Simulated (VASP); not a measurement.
# SbAs: cell size against the level of theory, part 2 of 4

Aim: relax SbAs with several functionals and dispersion schemes, and compare the cells. LASPH is on for some levels and off for others; the table marks which. The start is a computed cell from the Materials Project.

VASP 6.6.1, plane waves and PAW; the level of theory is named at each step.

Still holding for the runs below: The k-mesh is coarse for a metal.

So far. Step 2 (Relaxation with LDA, k-mesh 8×8×8): It ends with a largest force of 0.005 eV/Å and a pressure of -0.05 GPa. The conventional cell has a = 4.046 and c = 10.439 Å.

**3. Relaxation with PBEsol, k-mesh 8×8×8**

This step: PBEsol; plane waves and PAW (Sb, As) (VASP 6.6.1).

PBEsol restores the gradient expansion of exchange and is tuned for the cells of solids.

Input file INCAR:

```
SYSTEM = SbAs
PREC = Accurate
ENCUT = 520
EDIFF = 1E-06
NELM = 100
ISMEAR = -1
SIGMA = 0.05
LREAL = .FALSE.
ALGO = Normal
GGA = PS
NBANDS = 11
LORBIT = 11
LWAVE = .FALSE.
LCHARG = .FALSE.
KPAR = 2
IBRION = 2
NSW = 60
ISIF = 3
EDIFFG = -0.01
```

Input file POSCAR:

```
SbAs
1.0
    2.0327141219      1.1735880455      3.7165943000
   -2.0327141219      1.1735880455      3.7165943000
    0.0000000000     -2.3471760909      3.7165943000
Sb As
1 1
Direct
    0.2290984100      0.2290984100      0.2290984100
    0.7708995900      0.7708995900      0.7708995900
```

Input file KPOINTS:

```
Automatic mesh
0
Gamma
8 8 8
0 0 0
```

The projector-augmented-wave data sets are Sb and As (PBE family, release 64).

Started as:

```bash
$ mpirun -np 2 vasp_std
```

Output:

```text
[banner, memory and clock lines left out]
running    2 mpi-ranks, on    1 nodes
 distrk:  each k-point on    1 cores,    2 groups
 distr:  one band on    1 cores,    1 groups

 POSCAR found type information on POSCAR SbAs
 POSCAR found :  2 types and       2 ions
 [... a notice as in an earlier step ...]

 LDA part: xc-table for (Slater+PW92), standard interpolation
 POSCAR, INCAR and KPOINTS ok, starting setup
 FFT: planning ... GRIDC
 FFT: planning ... GRID_SOFT
 FFT: planning ... GRID
 WAVECAR not read
 entering main loop
       N       E                     dE             d eps       ncg     rms          rms(c)
DAV:   1     0.338746651390E+02    0.33875E+02   -0.38661E+03  1430   0.737E+02
DAV:   2    -0.770882049777E+01   -0.41583E+02   -0.40184E+02  1985   0.111E+02
DAV:   3    -0.973108025448E+01   -0.20223E+01   -0.20149E+01  1726   0.288E+01
DAV:   4    -0.974698457693E+01   -0.15904E-01   -0.15903E-01  1645   0.304E+00
DAV:   5    -0.974712878886E+01   -0.14421E-03   -0.14421E-03  1681   0.312E-01    0.303E+00
DAV:   6    -0.968023390856E+01    0.66895E-01   -0.23036E-01  1517   0.164E+00    0.185E+00
DAV:   7    -0.967354285181E+01    0.66911E-02   -0.28822E-02  1688   0.866E-01    0.648E-01
DAV:   8    -0.967193259929E+01    0.16103E-02   -0.36385E-03  1523   0.295E-01    0.791E-02
DAV:   9    -0.967191702133E+01    0.15578E-04   -0.55444E-04  1586   0.128E-01    0.431E-02
DAV:  10    -0.967191926001E+01   -0.22387E-05   -0.28646E-05  1690   0.341E-02    0.201E-02
DAV:  11    -0.967191959294E+01   -0.33294E-06   -0.14759E-05  1589   0.160E-02    0.398E-03
DAV:  12    -0.967191937038E+01    0.22256E-06   -0.10952E-06   844   0.646E-03
   1 F= -.96719194E+01 E0= -.96710581E+01  d E =-.967192E+01
 curvature:   0.00 expect dE= 0.000E+00 dE for cont linesearch  0.000E+00
 trial: gam= 0.00000 g(F)=  0.240E-02 g(S)=  0.196E-01 ort = 0.000E+00 (trialstep = 0.100E+01)
 search vector abs. value=  0.220E-01
 bond charge predicted
       N       E                     dE             d eps       ncg     rms          rms(c)
DAV:   1    -0.970654324665E+01   -0.34624E-01   -0.71347E-01  1475   0.404E+00    0.662E-01
DAV:   2    -0.969066642786E+01    0.15877E-01   -0.23282E-02  1529   0.903E-01    0.375E-01
DAV:   3    -0.968389387390E+01    0.67726E-02   -0.14348E-02  1457   0.568E-01    0.906E-02
DAV:   4    -0.968377007228E+01    0.12380E-03   -0.41632E-04  1685   0.120E-01    0.668E-02
DAV:   5    -0.968374668475E+01    0.23388E-04   -0.41166E-05  1598   0.361E-02    0.262E-02
DAV:   6    -0.968374574756E+01    0.93719E-06   -0.32960E-06  1559   0.115E-02
   2 F= -.96837457E+01 E0= -.96826625E+01  d E =-.118264E-01
[... from here on, the cycles between the ionic steps are left out ...]
   3 F= -.96837795E+01 E0= -.96826806E+01  d E =-.118601E-01
   4 F= -.96943533E+01 E0= -.96931065E+01  d E =-.105739E-01
   5 F= -.97003506E+01 E0= -.96987367E+01  d E =-.165712E-01
   6 F= -.97013417E+01 E0= -.96998438E+01  d E =-.175622E-01
   7 F= -.97024037E+01 E0= -.97012365E+01  d E =-.106203E-02
   8 F= -.97024593E+01 E0= -.97012428E+01  d E =-.111761E-02
   9 F= -.97030326E+01 E0= -.97020094E+01  d E =-.573376E-03
  10 F= -.97030445E+01 E0= -.97020446E+01  d E =-.585274E-03
 curvature:  -0.90 expect dE=-0.187E-04 dE for cont linesearch -0.791E-08
 trial: gam=-0.03033 g(F)=  0.661E-05 g(S)=  0.142E-04 ort = 0.331E-05 (trialstep = 0.114E+01)
 search vector abs. value=  0.218E-04
 bond charge predicted
       N       E                     dE             d eps       ncg     rms          rms(c)
DAV:   1    -0.970307575989E+01   -0.31266E-04   -0.80234E-04  1502   0.140E-01    0.168E-02
DAV:   2    -0.970306557628E+01    0.10184E-04   -0.26628E-05  1556   0.323E-02    0.108E-02
DAV:   3    -0.970306051960E+01    0.50567E-05   -0.10522E-05  1451   0.157E-02    0.216E-03
DAV:   4    -0.970306046806E+01    0.51538E-07   -0.28543E-07   751   0.327E-03
  11 F= -.97030605E+01 E0= -.97020496E+01  d E =-.159256E-04
 trial-energy change:   -0.000016  1 .order   -0.000016   -0.000024   -0.000008
 step:   1.6842(harm=  1.6842)  dis= 0.00084  next Energy=    -9.703062 (dE=-0.175E-04)
 reached required accuracy - stopping structural energy minimisation
```

Run time: 2.1 min. Hardware: 2 MPI ranks of AMD EPYC 7R43, shared host; peak memory 0.43 GiB.

OUTCAR, selected parts (step 3):

```text
The static configuration has the point symmetry C_3v.

 Found     65 irreducible k-points:

   NELECT =      10.0000    total number of electrons

 E-fermi :   6.7561

 k-point     1 :       0.0000    0.0000    0.0000
  band No.  band energies     occupation
      1      -7.2235      2.00000
      2       1.5107      2.00000
      3       4.5319      2.00000
      4       4.7197      2.00000
      5       4.7197      2.00000
      6       9.0848      0.00000
      7       9.8051      0.00000
      8       9.8051      0.00000
      9      12.2840      0.00000
     10      12.2840      0.00000
    ...

 k-point     2 :       0.1250    0.0000    0.0000
  band No.  band energies     occupation
      1      -7.0371      2.00000
      2       0.7303      2.00000
      3       4.5531      2.00000
      4       4.6774      2.00000
      5       5.0390      2.00000
      6       8.9174      0.00000
      7       9.3034      0.00000
      8       9.3390      0.00000
      9      11.7192      0.00000
     10      12.2757      0.00000
    ...

  Total        0.0084481      0.0084481     -0.0082465     -0.0000000     -0.0000000      0.0000000
  in kB        0.2699883      0.2699883     -0.2635470     -0.0000000     -0.0000000      0.0000000
  external PRESSURE =       0.0921432 kB  Pullay stress =       0.0000000 kB

  energy-cutoff  :      520.00
  volume of cell :       50.13
      direct lattice vectors                 reciprocal lattice vectors
     2.031137078  1.172677539  3.507948895     0.246167531  0.142124890  0.095022289
    -2.031137078  1.172677539  3.507948895    -0.246167531  0.142124890  0.095022289
     0.000000000 -2.345355077  3.507948895     0.000000000 -0.284249781  0.095022289

 POSITION                                       TOTAL-FORCE (eV/Angst)
 -----------------------------------------------------------------------------------
      0.00000      0.00000      2.45927         0.000000      0.000000      0.007744
      0.00000      0.00000      8.06456        -0.000000     -0.000000     -0.007744
 -----------------------------------------------------------------------------------
    total drift:                               -0.000000      0.000000      0.000166

  FREE ENERGIE OF THE ION-ELECTRON SYSTEM (eV)
  ---------------------------------------------------
  free  energy   TOTEN  =        -9.7030604681 eV

  energy  without entropy=       -9.7010387109  energy(sigma->0) =       -9.70204959

 total charge
# of ion       s       p       d       tot
------------------------------------------
    1        1.228   1.098   0.046   2.372
    2        1.295   1.379   0.038   2.712
--------------------------------------------------
tot          2.523   2.476   0.084   5.084

[... 8 parts as in an earlier step ...]

[... 5 further parts left out ...]
```

CONTCAR:

```
SbAs
   1.00000000000000
     2.0311370777125561    1.1726775386119197    3.5079488949287536
    -2.0311370777125561    1.1726775386119197    3.5079488949287536
     0.0000000000000000   -2.3453550771296241    3.5079488949305322
  Sb              As
     1     1
Direct
     0.2336854133213497    0.2336854133213497    0.2336854133213491
     0.7663125866786483    0.7663125866786483    0.7663125866786488
```

The PAW data sets were made with PBE, which is usual practice but a small mismatch for other functionals.

The steps of the relaxation:

| step | energy less that of the first step (eV) | largest force (eV/Å) | pressure (GPa) | volume (Å³) |
| --- | --- | --- | --- | --- |
| 1 | 0.0000 | 0.1578 | -1.51 | 53.20 |
| 2 | -0.0118 | 0.3052 | 0.47 | 51.29 |
| 3 | -0.0119 | 0.3138 | 0.59 | 51.18 |
| 4 | -0.0224 | 0.1756 | 0.46 | 50.67 |
| 5 | -0.0284 | 0.0886 | 0.49 | 49.44 |
| 6 | -0.0294 | 0.0253 | 0.44 | 49.77 |
| 7 | -0.0305 | 0.0577 | -0.36 | 50.36 |
| 8 | -0.0305 | 0.0524 | -0.22 | 50.25 |
| 9 | -0.0311 | 0.0001 | -0.06 | 50.19 |
| 10 | -0.0311 | 0.0083 | -0.04 | 50.18 |
| 11 | -0.0311 | 0.0077 | 0.01 | 50.13 |

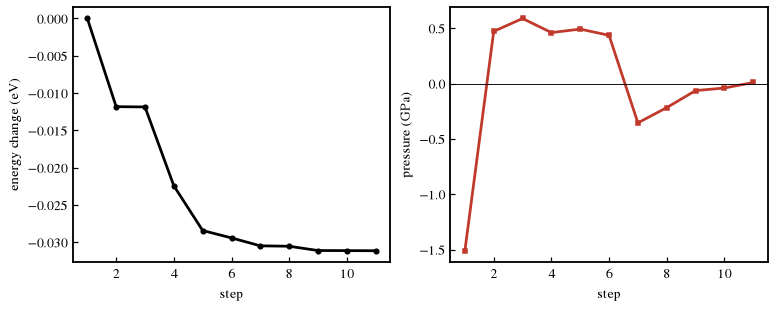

Energy and pressure along the relaxation.

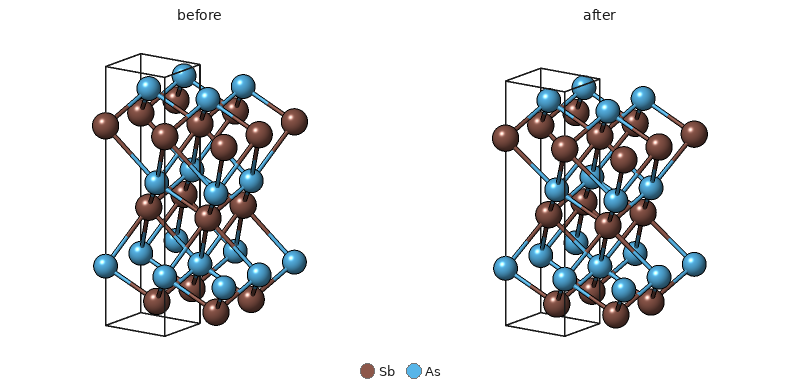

Before and after, at one scale.

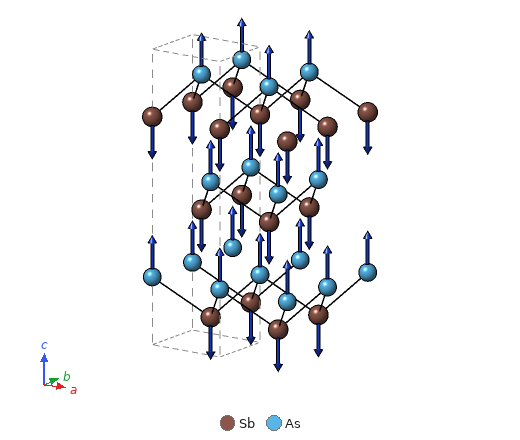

Displacements in the relaxation, exaggerated, measured against the changing cell; the longest in the cell stands for 0.05 Å. Bonds to atoms that aren't drawn are left out. 2×2×1 conventional cells are drawn. Some periodic images of atoms are drawn too.

| conventional cell, symmetrised | before | after | change |
| --- | --- | --- | --- |
| a (Å) | 4.065 | 4.062 | -0.1 % |
| b (Å) | 4.065 | 4.062 | -0.1 % |
| c (Å) | 11.150 | 10.524 | -5.6 % |
| volume (Å³/atom) | 26.60 | 25.07 | -5.8 % |

The atoms that moved most (Å, as changes of fractional coordinates times the final cell):

| atom | dx | dy | dz | length |
| --- | --- | --- | --- | --- |
| Sb1 | 0.000 | 0.000 | 0.048 | 0.048 |
| As2 | 0.000 | 0.000 | -0.048 | 0.048 |

Final coordinates:

```xyz
2
Lattice="2.0311 1.1727 3.5079 -2.0311 1.1727 3.5079 0.0000 -2.3454 3.5079" Properties=species:S:1:pos:R:3 pbc="T T T"
Sb    0.0000    0.0000    2.4593
As    0.0000    0.0000    8.0646
```

Numbers from this step:

| Quantity | Value |
| --- | --- |
| free energy (TOTEN) | -9.703 eV |
| energy at zero smearing | -9.702 eV |
| Fermi energy | 6.756 eV |
| pressure | 0.009214 GPa |
| SCF cycles over all ionic steps | 63 |

It ends at 25.07 Å³/atom, -5.8 % from the start, with 0.01 GPa left. The conventional cell has a = 4.062 and c = 10.524 Å.

**4. Relaxation with r2SCAN, k-mesh 8×8×8**

This step: r2SCAN; plane waves and PAW (Sb, As) (VASP 6.6.1).

r2SCAN adds the kinetic-energy density, costs more than a GGA and is run with LASPH.

INCAR, as its differences from that of step 3:

```diff
@@ -9,3 +9,4 @@
 ALGO = Normal
-GGA = PS
+METAGGA = R2SCAN
+LASPH = .TRUE.
 NBANDS = 11
```

POSCAR is that of step 3.

KPOINTS is that of step 3.

Started as:

```bash
$ mpirun -np 2 vasp_std
```

Output:

```text
[banner, memory and clock lines left out]
running    2 mpi-ranks, on    1 nodes
[...]
[... a notice as in an earlier step ...]

 LDA part: xc-table for (None), standard interpolation
 POSCAR, INCAR and KPOINTS ok, starting setup
[...]
entering main loop
       N       E                     dE             d eps       ncg     rms          rms(c)
DAV:   1     0.349797303290E+01    0.34980E+01   -0.40226E+03  1430   0.766E+02
DAV:   2    -0.398300051471E+02   -0.43328E+02   -0.41884E+02  1990   0.116E+02
DAV:   3    -0.419349616800E+02   -0.21050E+01   -0.20970E+01  1718   0.300E+01
DAV:   4    -0.419509358683E+02   -0.15974E-01   -0.15973E-01  1631   0.314E+00
[...]
DAV:  10    -0.404221309529E+02   -0.83101E-05   -0.54612E-05  1547   0.532E-02    0.132E-02
DAV:  11    -0.404221333204E+02   -0.23675E-05   -0.45958E-06  1643   0.139E-02    0.496E-03
DAV:  12    -0.404221337028E+02   -0.38245E-06   -0.64584E-07   904   0.558E-03
   1 F= -.40422134E+02 E0= -.40421460E+02  d E =-.404221E+02
[...]
N       E                     dE             d eps       ncg     rms          rms(c)
DAV:   1    -0.404221769819E+02   -0.43662E-04   -0.22030E-03  1472   0.248E-01    0.409E-02
DAV:   2    -0.404221607870E+02    0.16195E-04   -0.86576E-05  1583   0.605E-02    0.242E-02
DAV:   3    -0.404221501083E+02    0.10679E-04   -0.28933E-05  1457   0.299E-02    0.634E-03
DAV:   4    -0.404221508631E+02   -0.75475E-06   -0.12127E-06  1105   0.777E-03
   2 F= -.40422151E+02 E0= -.40421470E+02  d E =-.171603E-04
 trial-energy change:   -0.000017  1 .order   -0.000014   -0.000100    0.000071
 step:   0.5845(harm=  0.5845)  dis= 0.00043  next Energy=   -40.422163 (dE=-0.292E-04)
[...]
N       E                     dE             d eps       ncg     rms          rms(c)
DAV:   1    -0.404221731179E+02   -0.23010E-04   -0.39039E-04  1472   0.105E-01    0.182E-02
DAV:   2    -0.404221696809E+02    0.34371E-05   -0.15266E-05  1571   0.255E-02    0.109E-02
DAV:   3    -0.404221665252E+02    0.31557E-05   -0.50435E-06  1445   0.125E-02    0.246E-03
DAV:   4    -0.404221660590E+02    0.46626E-06   -0.19783E-07   730   0.314E-03
   3 F= -.40422166E+02 E0= -.40421488E+02  d E =-.323561E-04
[...]
reached required accuracy - stopping structural energy minimisation
```

The job ended after 3.2 min (2 MPI ranks; peak memory 0.42 GiB).

From OUTCAR (step 4):

```text
  Total        0.0060588      0.0060588     -0.0044358      0.0000000     -0.0000000      0.0000000
  in kB        0.1827277      0.1827277     -0.1337790      0.0000000     -0.0000000      0.0000000
  external PRESSURE =       0.0772255 kB  Pullay stress =       0.0000000 kB

 POSITION                                       TOTAL-FORCE (eV/Angst)
 -----------------------------------------------------------------------------------
      0.00000      0.00000      2.55264         0.000000     -0.000000     -0.000402
      0.00000      0.00000      8.59131         0.000000      0.000000      0.000402
 -----------------------------------------------------------------------------------
    total drift:                                0.000000     -0.000000      0.000366

  FREE ENERGIE OF THE ION-ELECTRON SYSTEM (eV)
  ---------------------------------------------------
  free  energy   TOTEN  =       -40.4221660590 eV

  energy  without entropy=      -40.4208098721  energy(sigma->0) =      -40.42148797

[... 2 parts as in an earlier step ...]

[... 2 further parts left out ...]
[key lines of the parts left out:]
E-fermi :   6.3084
```

Little changed from the start: no atom moved by 0.005 Å and no cell edge by 0.1 %.

It ends at 26.56 Å³/atom, -0.1 % from the start, with 0.01 GPa left. The conventional cell has a = 4.064 and c = 11.144 Å.

**5. Relaxation with r2SCAN + rVV10, k-mesh 8×8×8**

This step: r2SCAN with rVV10; plane waves and PAW (Sb, As) (VASP 6.6.1).

LUSE_VDW switches on a nonlocal correlation term for dispersion.

INCAR, as its differences from that of step 4:

```diff
@@ -10,2 +10,6 @@
 METAGGA = R2SCAN
+LUSE_VDW = .TRUE.
+IVDW_NL = 2
+BPARAM = 11.95
+CPARAM = 0.0093
 LASPH = .TRUE.
```

POSCAR is that of step 4.

KPOINTS is that of step 4.

Started as:

```bash
$ mpirun -np 2 vasp_std
```

Output:

```text
[banner, memory and clock lines left out]
running    2 mpi-ranks, on    1 nodes
[...]
|                                                                             |
|               ----> ADVICE to this user running VASP <----                  |
|                                                                             |
|     You have switched on vdW-DFT.                                           |
|     This routine was written and supplied by Jiri Klimes. We recommend      |
|     that you carefully read and cite the following publications:            |
|       J. Klimes, D.R. Bowler, A. Michelides                                 |
|          J. Phys.: Cond Matt. 22 022201 (2010)                              |
|       J. Klimes, D.R. Bowler, A. Michelides                                 |
|          Phys. Rev. B. 83, 195131 (2011)                                    |
|     and references therein.                                                 |
|                                                                             |

[...]
Total rVV10 correction in eV:      0.2502511    16.2208035
Total rVV10 correction in eV:      0.2502511    16.2208035
DAV:  11    -0.401712753865E+02   -0.22813E-05   -0.47782E-06  1634   0.141E-02    0.501E-03
Total rVV10 correction in eV:      0.2502628    16.2208035
Total rVV10 correction in eV:      0.2502628    16.2208035
DAV:  12    -0.401712756895E+02   -0.30296E-06   -0.59893E-07   883   0.544E-03
Total rVV10 correction in eV:      0.2502615    16.2208035
Total rVV10 correction in eV:      0.2502615    16.2208035
Total rVV10 correction in eV:      0.2502612    16.2208035
Total rVV10 correction in eV:      0.2502612    16.2208035
   1 F= -.40171276E+02 E0= -.40170572E+02  d E =-.401713E+02
[... from here on, the cycles between the ionic steps are left out ...]
   2 F= -.40172630E+02 E0= -.40171841E+02  d E =-.135384E-02
   3 F= -.40172916E+02 E0= -.40172154E+02  d E =-.164010E-02
   4 F= -.40173769E+02 E0= -.40172977E+02  d E =-.853510E-03
   5 F= -.40174634E+02 E0= -.40173745E+02  d E =-.171782E-02
   6 F= -.40174989E+02 E0= -.40174104E+02  d E =-.355121E-03
   7 F= -.40175040E+02 E0= -.40174145E+02  d E =-.406479E-03
   8 F= -.40175007E+02 E0= -.40174081E+02  d E =0.331646E-04
   9 F= -.40175077E+02 E0= -.40174169E+02  d E =-.373146E-04
[...]
reached required accuracy - stopping structural energy minimisation
```

It took 16 min on 2 MPI ranks; peak memory 0.75 GiB.

From OUTCAR (step 5):

```text
  Total        0.0039764      0.0039764      0.0019286      0.0000000      0.0000000      0.0000000
  in kB        0.1226931      0.1226931      0.0595069      0.0000000      0.0000000      0.0000000
  external PRESSURE =       0.1016311 kB  Pullay stress =       0.0000000 kB

 POSITION                                       TOTAL-FORCE (eV/Angst)
 -----------------------------------------------------------------------------------
      0.00000      0.00000      2.51499         0.000000      0.000000      0.004555
      0.00000      0.00000      8.39459        -0.000000     -0.000000     -0.004555
 -----------------------------------------------------------------------------------
    total drift:                               -0.000000     -0.000000      0.000280

  FREE ENERGIE OF THE ION-ELECTRON SYSTEM (eV)
  ---------------------------------------------------
  free  energy   TOTEN  =       -40.1750774021 eV

  energy  without entropy=      -40.1732613186  energy(sigma->0) =      -40.17416936

[... 2 parts as in an earlier step ...]

[... 2 further parts left out ...]
[key lines of the parts left out:]
E-fermi :   6.5450
```

Step by step:

| step | energy less that of the first step (eV) | largest force (eV/Å) | pressure (GPa) | volume (Å³) |
| --- | --- | --- | --- | --- |
| 1 | 0.0000 | 0.0187 | -0.75 | 53.20 |
| 2 | -0.0014 | 0.1246 | 0.39 | 52.24 |
| 3 | -0.0016 | 0.0931 | 0.05 | 52.52 |
| 4 | -0.0025 | 0.0576 | 0.04 | 52.36 |
| 5 | -0.0034 | 0.0222 | 0.05 | 51.98 |
| 6 | -0.0037 | 0.0156 | -0.05 | 52.00 |
| 7 | -0.0038 | 0.0119 | -0.11 | 52.01 |
| 8 | -0.0037 | 0.0263 | 0.16 | 51.81 |
| 9 | -0.0038 | 0.0046 | 0.01 | 51.93 |

| conventional cell, symmetrised | before | after | change |
| --- | --- | --- | --- |
| a (Å) | 4.065 | 4.061 | -0.1 % |
| b (Å) | 4.065 | 4.061 | -0.1 % |
| c (Å) | 11.150 | 10.910 | -2.2 % |
| volume (Å³/atom) | 26.60 | 25.96 | -2.4 % |

The atoms that moved most (Å, as changes of fractional coordinates times the final cell):

| atom | dx | dy | dz | length |
| --- | --- | --- | --- | --- |
| Sb1 | 0.000 | 0.000 | 0.016 | 0.016 |
| As2 | 0.000 | 0.000 | -0.016 | 0.016 |

The relaxed structure:

```xyz
2
Lattice="2.0303 1.1722 3.6365 -2.0303 1.1722 3.6365 0.0000 -2.3444 3.6365" Properties=species:S:1:pos:R:3 pbc="T T T"
Sb    0.0000    0.0000    2.5150
As    0.0000    0.0000    8.3946
```

It ends at 25.96 Å³/atom, -2.4 % from the start, with 0.01 GPa left. The conventional cell has a = 4.061 and c = 10.910 Å. Against plain r2SCAN, the dispersion term moves a by -0.1 % and c by -2.1 %.

(Continued in part 3 of 4.)

[Lines on the potential files, build, host, timing and source positions are cut from VASP's logs without a mark.]

[Logs are printed without paths, hosts, clocks, repeated set-up lines and the standing remarks that a program may print on its own settings, such as how far it seeks lower states.]

[Hosts, paths, dates, database ids (printed as entryN), source tags and the programs' standing remarks are cut or masked in the printed files.]

[A measured line is paired with the nearest computed mode of its activity, which favours agreement.]

[In band tables of VASP the shares of atoms and orbitals are scaled to a sum of 1 inside the atoms' spheres.]
